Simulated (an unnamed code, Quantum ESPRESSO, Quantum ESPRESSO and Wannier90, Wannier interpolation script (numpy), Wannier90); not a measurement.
## NiTe: intrinsic spin Hall effect

How well does NiTe turn a charge current into a spin current?

Method: PBE, plane waves, spinors with spin–orbit coupling; Wannier interpolation, in Quantum ESPRESSO and Wannier90.

The database entry behind the starting cell differs from later determinations by our own check (cell of a Ni-poor phase), so it need not match the best structure at ambient conditions.

### 1. Set-up

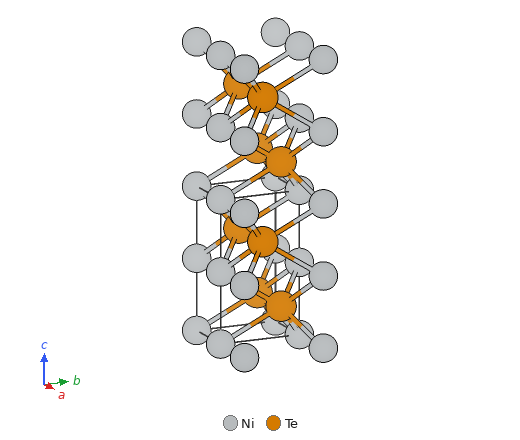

The starting structure, seen slightly off an axis (nickel light grey, tellurium orange). 2×1×2 cells are drawn. Bonds to atoms that aren't drawn are left out. Some periodic images of atoms are drawn too.

The cell is taken from the Crystallography Open Database. 

### 2. Self-consistent run

Without spin–orbit coupling the spin Hall conductivity of a non-magnetic crystal vanishes, so the run uses two-component states. It also sets the energy scale for the windows of the Wannier step.

scf.in

```
&control
  calculation = 'scf', prefix = 'w', outdir = './tmp', pseudo_dir = './pseudo'
/
&system
  ibrav = 0, nat = 4, ntyp = 2
  ecutwfc = 74
  occupations = 'smearing', smearing = 'fd', degauss = 0.003675
  nbnd = 79
  noncolin = .true., lspinorb = .true.
/
&electrons
  conv_thr = 1e-09, mixing_beta = 0.4, mixing_mode = 'plain', electron_maxstep = 100
/
CELL_PARAMETERS angstrom
 3.95700000 0.00000000 0.00000000
 -1.97850000 3.42686252 0.00000000
 0.00000000 0.00000000 5.35400000
ATOMIC_SPECIES
 Ni 1.0 Ni.upf
 Te 1.0 Te.upf
ATOMIC_POSITIONS crystal
 Ni 0.00000000 0.00000000 0.00000000
 Ni 0.00000000 0.00000000 0.50000000
 Te 0.33333333 0.66666667 0.25000000
 Te 0.66666667 0.33333333 0.75000000
K_POINTS automatic
 5 5 3 0 0 0
```

Run with:

```console
$ OMP_NUM_THREADS=1 mpirun -n 4 pw.x -nk 4 -in scf.in > scf.out
```

Log:

```text
[excerpt: banner, timings and solver notes left out]
Program PWSCF v.7.5 starts
     bravais-lattice index     =            0
     lattice parameter (alat)  =       7.4776  a.u.
     unit-cell volume          =     489.9341 (a.u.)^3
     number of atoms/cell      =            4
     number of atomic types    =            2
     number of electrons       =        68.00
     number of Kohn-Sham states=           79
     kinetic-energy cutoff     =      74.0000  Ry
     charge density cutoff     =     296.0000  Ry
     scf convergence threshold =      1.0E-09
     mixing beta               =       0.4000
     number of iterations used =            8  plain     mixing
     Exchange-correlation= PBE
                           (   1   4   3   4   0   0   0)
     Non magnetic calculation with spin-orbit
     celldm(1)=   7.477646  celldm(2)=   0.000000  celldm(3)=   0.000000
     celldm(4)=   0.000000  celldm(5)=   0.000000  celldm(6)=   0.000000
     crystal axes: (cart. coord. in units of alat)
               a(1) = (   1.000000   0.000000   0.000000 )
               a(2) = (  -0.500000   0.866025   0.000000 )
               a(3) = (   0.000000   0.000000   1.353045 )
     reciprocal axes: (cart. coord. in units 2 pi/alat)
               b(1) = (  1.000000  0.577350 -0.000000 )
               b(2) = (  0.000000  1.154701  0.000000 )
               b(3) = (  0.000000 -0.000000  0.739074 )
     PseudoPot. # 1 for Ni read from file:
     ./pseudo/Ni.upf
     Pseudo is Norm-conserving + core correction, Zval = 18.0
     Generated using ONCVPSP code by D. R. Hamann
     PseudoPot. # 2 for Te read from file:
     ./pseudo/Te.upf
     Pseudo is Norm-conserving + core correction, Zval = 16.0
     Generated using ONCVPSP code by D. R. Hamann
     atomic species   valence    mass     pseudopotential
     Ni               18.00     1.00000     Ni( 1.00)
     Te               16.00     1.00000     Te( 1.00)
     24 Sym. Ops., with inversion, found (12 have fractional translation)
   Cartesian axes
     site n.     atom                  positions (alat units)
         1        Ni     tau(   1) = (   0.0000000   0.0000000   0.0000000  )
         2        Ni     tau(   2) = (   0.0000000   0.0000000   0.6765226  )
         3        Te     tau(   3) = (  -0.0000000   0.5773503   0.3382613  )
         4        Te     tau(   4) = (   0.5000000   0.2886751   1.0147839  )
     number of k points=    10  Fermi-Dirac smearing, width (Ry)=  0.0037
                       cart. coord. in units 2pi/alat
[... cut ...]
          k = 0.2000 0.5774 0.0000 (  5254 PWs)   bands (ev):
   -87.8279 -87.8279 -87.8238 -87.8238 -49.6684 -49.6684 -49.6556 -49.6556
   -47.4794 -47.4794 -47.4790 -47.4790 -47.4740 -47.4740 -47.4441 -47.4441
   -23.0950 -23.0950 -23.0930 -23.0930 -23.0915 -23.0915 -23.0906 -23.0906
   -21.6353 -21.6353 -21.6316 -21.6316 -21.6299 -21.6299 -21.6263 -21.6263
   -21.6234 -21.6234 -21.6213 -21.6213   3.1991   3.1991   3.6873   3.6873
     8.3994   8.3994  10.2893  10.2893  10.6637  10.6637  11.1967  11.1967
    11.4492  11.4492  11.9279  11.9279  12.8809  12.8809  13.4536  13.4536
    13.6184  13.6184  13.8037  13.8037  13.9184  13.9184  14.0530  14.0530
    14.1065  14.1065  14.8455  14.8455  15.2276  15.2276  15.7727  15.7727
    17.7508  17.7508  19.8326  19.8326  22.0638  22.0638  23.2950
          k = 0.2000 0.5774 0.2464 (  5261 PWs)   bands (ev):
   -87.8269 -87.8269 -87.8249 -87.8249 -49.6654 -49.6654 -49.6588 -49.6588
   -47.4780 -47.4780 -47.4752 -47.4752 -47.4711 -47.4711 -47.4528 -47.4528
   -23.0956 -23.0956 -23.0937 -23.0937 -23.0912 -23.0912 -23.0896 -23.0896
   -21.6352 -21.6352 -21.6309 -21.6309 -21.6287 -21.6287 -21.6258 -21.6258
   -21.6254 -21.6254 -21.6219 -21.6219   3.3852   3.3852   3.6451   3.6451
     8.5161   8.5161   9.2396   9.2396  10.0142  10.0142  10.9702  10.9702
    12.0988  12.0988  12.2409  12.2409  13.1702  13.1702  13.5022  13.5022
    13.5885  13.5885  13.7488  13.7488  13.8574  13.8574  13.9069  13.9069
    14.1483  14.1483  14.5335  14.5335  16.0689  16.0689  17.0201  17.0201
    19.5047  19.5047  20.2863  20.2863  20.9419  20.9419  22.4680
     the Fermi energy is    15.5188 ev
!    total energy              =   -1090.30511203 Ry
     estimated scf accuracy    <          2.3E-11 Ry
     smearing contrib. (-TS)   =      -0.00178767 Ry
     internal energy E=F+TS    =   -1090.30332436 Ry
     The total energy is F=E-TS. E is the sum of the following terms:
     one-electron contribution =    -579.84192089 Ry
     hartree contribution      =     327.63232790 Ry
     xc contribution           =    -184.47627455 Ry
     ewald contribution        =    -653.61745683 Ry
     convergence has been achieved in  13 iterations
     XML data file, charge density, pseudopotentials, collected wavefunctions
     Called by init_run:
     Called by electrons:
     Called by c_bands:
     Called by *egterg:
     Called by h_psi:
                                        0.00s GPU  (     153 calls)
     General routines
     Parallel routines
=------------------------------------------------------------------------------=
   JOB DONE.
=------------------------------------------------------------------------------=
=------------------------------------------------------------------------------=
   JOB DONE.
=------------------------------------------------------------------------------=
```

Wall time 57 s (4 MPI ranks of Arm Neoverse V2, shared host); 3.8 min of CPU time.

Read from the output:

- Fermi energy: 15.52 eV

The run, held to time reversal, converged; its Fermi energy lies at 15.52 eV on this program's zero.

### 3. States along a path

A path that lies mostly off the mesh serves as the test of the interpolation.

bands.in

```
&control
  calculation = 'bands', prefix = 'w', outdir = './tmp', pseudo_dir = './pseudo', verbosity = 'low'
/
&system
  ibrav = 0, nat = 4, ntyp = 2
  ecutwfc = 74
  occupations = 'smearing', smearing = 'fd', degauss = 0.003675
  nbnd = 79
  noncolin = .true., lspinorb = .true.
/
&electrons
  conv_thr = 1e-09, mixing_beta = 0.4, mixing_mode = 'plain', electron_maxstep = 100, diago_full_acc = .true.
/
CELL_PARAMETERS angstrom
 3.95700000 0.00000000 0.00000000
 -1.97850000 3.42686252 0.00000000
 0.00000000 0.00000000 5.35400000
ATOMIC_SPECIES
 Ni 1.0 Ni.upf
 Te 1.0 Te.upf
ATOMIC_POSITIONS crystal
 Ni 0.00000000 0.00000000 0.00000000
 Ni 0.00000000 0.00000000 0.50000000
 Te 0.33333333 0.66666667 0.25000000
 Te 0.66666667 0.33333333 0.75000000
K_POINTS crystal_b
6
 0.00000000 0.00000000 0.00000000 10
 0.50000000 0.00000000 0.00000000 10
 0.33333333 0.33333333 0.00000000 10
 0.00000000 0.00000000 0.00000000 10
 0.00000000 0.00000000 0.50000000 10
 0.50000000 0.00000000 0.50000000 10
```

Run with:

```console
$ OMP_NUM_THREADS=1 mpirun -n 4 pw.x -nk 4 -in bands.in > bands.out
```

Log:

```text
[excerpt: banner, timings and solver notes left out]
[banner, memory and clock lines left out]
     bravais-lattice index     =            0
     lattice parameter (alat)  =       7.4776  a.u.
     unit-cell volume          =     489.9341 (a.u.)^3
     number of atoms/cell      =            4
     number of atomic types    =            2
     number of electrons       =        68.00
     number of Kohn-Sham states=           79
     kinetic-energy cutoff     =      74.0000  Ry
     charge density cutoff     =     296.0000  Ry
     Exchange-correlation= PBE
[...]
-21.6337 -21.6337 -21.6337 -21.6337 -21.6274 -21.6274 -21.6274 -21.6274
   -21.6232 -21.6232 -21.6232 -21.6232   3.4363   3.4363   3.4363   3.4363
     8.3963   8.3963   8.3963   8.3963  11.5355  11.5355  11.5355  11.5355
    12.1591  12.1591  12.1591  12.1591  13.4140  13.4140  13.4140  13.4140
    13.6417  13.6417  13.6417  13.6417  13.7465  13.7465  13.7465  13.7465
    14.9218  14.9218  14.9218  14.9218  15.8480  15.8480  15.8480  15.8480
    18.8789  18.8789  18.8789  18.8789  21.4026  21.4026  21.4026
     XML data file, pseudopotentials, collected wavefunctions
                                        0.00s GPU  (     484 calls)
                                        0.00s GPU  (     484 calls)
```

Run time: 2.3 min. Hardware: 4 MPI ranks; 9.1 min of CPU time.

### 4. States on the Wannier mesh

This interface needs every point of a uniform mesh, without symmetry, and many empty states for the outer window.

nscf.in

```
&control
  calculation = 'nscf', prefix = 'w', outdir = './tmp', pseudo_dir = './pseudo', verbosity = 'low'
/
&system
  ibrav = 0, nat = 4, ntyp = 2
  ecutwfc = 74
  occupations = 'smearing', smearing = 'fd', degauss = 0.003675
  nbnd = 98
  noncolin = .true., lspinorb = .true.
  nosym = .true., noinv = .true.
/
&electrons
  conv_thr = 1e-09, mixing_beta = 0.4, mixing_mode = 'plain', electron_maxstep = 100, diago_full_acc = .true.
/
CELL_PARAMETERS angstrom
 3.95700000 0.00000000 0.00000000
 -1.97850000 3.42686252 0.00000000
 0.00000000 0.00000000 5.35400000
ATOMIC_SPECIES
 Ni 1.0 Ni.upf
 Te 1.0 Te.upf
ATOMIC_POSITIONS crystal
 Ni 0.00000000 0.00000000 0.00000000
 Ni 0.00000000 0.00000000 0.50000000
 Te 0.33333333 0.66666667 0.25000000
 Te 0.66666667 0.33333333 0.75000000
K_POINTS crystal
27
 0.0000000000 0.0000000000 0.0000000000 0.03703704
 0.0000000000 0.0000000000 0.3333333333 0.03703704
 0.0000000000 0.0000000000 0.6666666667 0.03703704
 ... (the rest of the uniform mesh)
```

Run with:

```console
$ OMP_NUM_THREADS=1 mpirun -n 4 pw.x -nk 4 -in nscf.in > nscf.out
```

Log:

```text
[excerpt: banner, timings and solver notes left out]
[banner, memory and clock lines left out]
     bravais-lattice index     =            0
     lattice parameter (alat)  =       7.4776  a.u.
     unit-cell volume          =     489.9341 (a.u.)^3
     number of atoms/cell      =            4
     number of atomic types    =            2
     number of electrons       =        68.00
     number of Kohn-Sham states=           98
     kinetic-energy cutoff     =      74.0000  Ry
     charge density cutoff     =     296.0000  Ry
[...]
14.1111  14.1111  14.2139  14.2139  16.6403  16.6403  16.7806  16.7806
    19.6566  19.6566  21.5931  21.5931  21.8157  21.8157  21.9108  21.9108
    23.0480  23.0480  23.5071  23.5071  23.5155  23.5155  24.8860  24.8860
    25.8689  25.8689  25.8694  25.8694  30.0098  30.0098  30.1437  30.1437
    30.6941  30.6941
     the Fermi energy is    15.4927 ev
     (compare with:    15.5188 eV, computed in scf)
     XML data file, pseudopotentials, collected wavefunctions
                                        0.00s GPU  (     257 calls)
                                        0.00s GPU  (     257 calls)
```

Wall time 1.7 min (4 MPI ranks); 6.7 min of CPU time.

### 5. Overlaps, projections and spin matrices

Overlaps between neighbouring points give spreads and the position operator; the spin matrices serve the spin current.

pw2wan.in

```
&inputpp
  outdir = './tmp', prefix = 'w', seedname = 'w'
  write_mmn = .true., write_amn = .true., write_spn = .true., spn_formatted = .true.
/
```

Run with:

```console
$ OMP_NUM_THREADS=1 mpirun -n 4 pw2wannier90.x -in pw2wan.in > pw2wannier90.out
```

Log:

```text
[excerpt: banner, timings and solver notes left out]
[banner, memory and clock lines left out]
     Reading nscf_save data
     ./tmp/w.save/
     IMPORTANT: XC functional enforced from input :
     Exchange-correlation= PBE
                           (   1   4   3   4   0   0   0)
     Any further DFT definition will be discarded
     Please, verify this is what you really want
     Reading collected, re-writing distributed wavefunctions
      Spin CASE ( non-collinear )
  Wannier mode is: standalone
  -----------------
  *** Reading nnkp
  -----------------
[...]
0.000000    0.000000    0.000000  2  1  1    1.000000
[... cut ...]
  *** Compute  A projections
  Number of local k points =       27
  AMN calculated
  ---------------
  *** Compute  M
  ---------------
  Number of local k points =       27
  MMN calculated
  ------------------
  *** Compute  Spin
  ------------------
  Number of local k points =       27
  SPIN calculated
  *** Orbital terms are not computed
  *** SHC terms are not computed
  ----------------
  *** Write bands
  ----------------
  *** Plot info is not printed
  *** Parity info is not printed
  ------------
  *** Stop pp
  ------------
     Internal routines:
     Internal routines:
```

Elapsed: 21 s, on 4 MPI ranks; 85 s of CPU time.

### 6. Wannier90

The subspace is chosen for smoothness across the zone with the frozen states kept; with no localisation steps the functions are the projections of the trial orbitals on that subspace.

w.win

```
num_wann = 40
num_bands = 62
exclude_bands = 1-36
dis_win_max = 26.35
dis_froz_max = 17.52
dis_num_iter = 40
dis_conv_tol = 1e-7
dis_mix_ratio = 0.8
num_iter = 0
conv_tol = 1e-6
conv_window = 4
num_print_cycles = 50
guiding_centres = true
spinors = true
spn_formatted = true
write_u_matrices = true
begin projections
f=0.000000,0.000000,0.000000:s;d
f=0.000000,0.000000,0.500000:s;d
f=0.333333,0.666667,0.250000:s;p
f=0.666667,0.333333,0.750000:s;p
end projections
begin unit_cell_cart
ang
 3.95700000 0.00000000 0.00000000
 -1.97850000 3.42686252 0.00000000
 0.00000000 0.00000000 5.35400000
end unit_cell_cart
begin atoms_frac
Ni 0.00000000 0.00000000 0.00000000
Ni 0.00000000 0.00000000 0.50000000
Te 0.33333333 0.66666667 0.25000000
Te 0.66666667 0.33333333 0.75000000
end atoms_frac
mp_grid = 3 3 3
begin kpoints
 0.0000000000 0.0000000000 0.0000000000
 0.0000000000 0.0000000000 0.3333333333
 0.0000000000 0.0000000000 0.6666666667
 ... (the rest of the uniform mesh)
end kpoints
```

Run with:

```console
$ OMP_NUM_THREADS=1 mpirun -n 4 wannier90.x w > wannier90.out
```

Log:

```text
[excerpt: banners, tables of k-points and intermediate centres left out]
                                    SYSTEM
                                    ------
                              Lattice Vectors (Ang)
                    a_1     3.957000   0.000000   0.000000
                    a_2    -1.978500   3.426863   0.000000
                    a_3     0.000000   0.000000   5.354000
                   Unit Cell Volume:      72.60075  (Ang^3)
                        Reciprocal-Space Vectors (Ang^-1)
                    b_1     1.587866   0.916755  -0.000000
                    b_2     0.000000   1.833510   0.000000
                    b_3     0.000000  -0.000000   1.173550
 *----------------------------------------------------------------------------*
 |   Site       Fractional Coordinate          Cartesian Coordinate (Ang)     |
 +----------------------------------------------------------------------------+
 | ni   1   0.00000   0.00000   0.00000   |    0.00000   0.00000   0.00000    |
 | ni   2   0.00000   0.00000   0.50000   |    0.00000   0.00000   2.67700    |
 | te   1   0.33333   0.66667   0.25000   |   -0.00000   2.28458   1.33850    |
 | te   2   0.66667   0.33333   0.75000   |    1.97850   1.14229   4.01550    |
 *----------------------------------------------------------------------------*
[... cut ...]
  WF centre and spread   22  (  0.000000,  0.000011,  2.677000 )     0.58072109
  WF centre and spread   23  (  0.000010,  0.000000,  2.677001 )     0.58072127
  WF centre and spread   24  ( -0.000003, -0.000000,  2.677000 )     0.58072127
  WF centre and spread   25  ( -0.000019,  2.284586,  1.338500 )     1.59156218
  WF centre and spread   26  ( -0.000019,  2.284586,  1.338500 )     1.59156201
  WF centre and spread   27  (  0.000423,  2.283024,  1.340764 )     2.74052257
  WF centre and spread   28  ( -0.001383,  2.285391,  1.333312 )     2.74079520
  WF centre and spread   29  ( -0.000467,  2.257835,  1.338501 )     2.55174485
  WF centre and spread   30  (  0.000166,  2.257847,  1.338500 )     2.55173715
  WF centre and spread   31  (  0.000006,  2.314126,  1.338501 )     2.55249101
  WF centre and spread   32  ( -0.000003,  2.313286,  1.338500 )     2.55254542
  WF centre and spread   33  (  1.978519,  1.142277,  4.015500 )     1.59156219
  WF centre and spread   34  (  1.978519,  1.142277,  4.015500 )     1.59156236
  WF centre and spread   35  (  1.978916,  1.140721,  4.017764 )     2.74052333
  WF centre and spread   36  (  1.977103,  1.143111,  4.010312 )     2.74079578
  WF centre and spread   37  (  1.977995,  1.169019,  4.015501 )     2.55174184
  WF centre and spread   38  (  1.978628,  1.169032,  4.015500 )     2.55174452
  WF centre and spread   39  (  1.978508,  1.113316,  4.015501 )     2.55252739
  WF centre and spread   40  (  1.978499,  1.112476,  4.015500 )     2.55247820
  Sum of centres and spreads ( 15.815596, 27.405412, 74.887837 )    61.50000053
         Spreads (Ang^2)       Omega I      =    41.925992137
        ================       Omega D      =     0.205788155
                               Omega OD     =    19.368220315
    Final Spread (Ang^2)       Omega Total  =    61.500000608
 Writing checkpoint file w.chk... done
 *---------------------------------------------------------------------------*
 |                               PLOTTING                                    |
 *---------------------------------------------------------------------------*
 *===========================================================================*
 *===========================================================================*
 All done: wannier90 exiting
```

Hardware: 4 MPI ranks.

Wannier90's subspace iteration was stopped at its cap, which is common practice; the check of the interpolation is the first test of the model.

This step gave:

```
gauge-invariant spread : 41.93 Å²
diagonal spread        : 0.2058 Å²
off-diagonal spread    : 19.37 Å²
total spread           : 61.50 Å²
```

[end of part 1 of 2]

[Logs and program files are shortened in this print: banners, set-up blocks, solver, clock and traceback lines can be left out without a mark of their own.]

[Logs are printed without paths, hosts, clocks, repeated set-up lines and the standing remarks that a program may print on its own settings, such as how far it seeks lower states.]

[Hosts, paths, dates, database ids (printed as entryN), source tags and the programs' standing remarks are cut or masked in the printed files.]

[Where a cell is said to come from a database of computed structures, the database is the Materials Project.]

[Lattice constants of own cells that a recipe calls measured were typed without a cited source.]
